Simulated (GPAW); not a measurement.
# X-ray absorption near the S K edge of CSO beside the emission into the same level

CSO (space group Cm, No. 8); a = 5.201 Å, b = 7.256 Å, c = 4.245 Å and β = 102.7°. The nearest neighbour of the absorbing S atom is C at 1.56 Å. The S K edge was computed with LDA in GPAW, from dipole transitions into the empty bands. The core level stays filled, so the final states are those of the ground state. Each line is drawn as a Gaussian of 0.9 eV full width that widens to 3.5 eV at 25 eV.

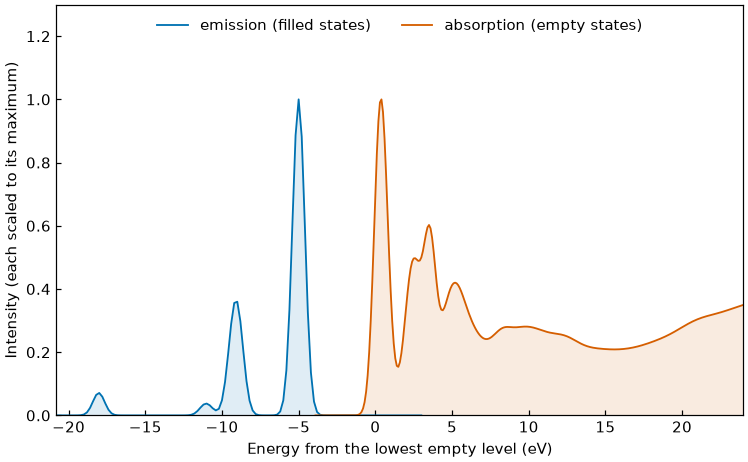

The emission is strongest 5.0 eV below the lowest empty level, the absorption 0.4 eV above it. Between them lies the band gap, 4.8 eV on the mesh used (too small, as usual with LDA). Both parts show the p character at the S atom: emission that of the filled bands, absorption that of the empty ones. Such bands belong to the neighbours as well. The missing core hole would change the absorption, in the first few eV most of all. The structure is taken as given: this run doesn't tell whether it is the form that the compound takes at room conditions.

Wall times of the underlying runs (GPAW, LDA, CSO, 3 atoms, k-mesh 6×6×6, cutoff 500 eV), all on 4 MPI ranks of Arm Neoverse V2, shared host:

| run | spectrum's k-mesh | empty bands | wall time |
| --- | --- | --- | --- |
| SCF | – | – | 7.9 s |
| core-level spectrum | 6×6×6 | 50 | 31 s |
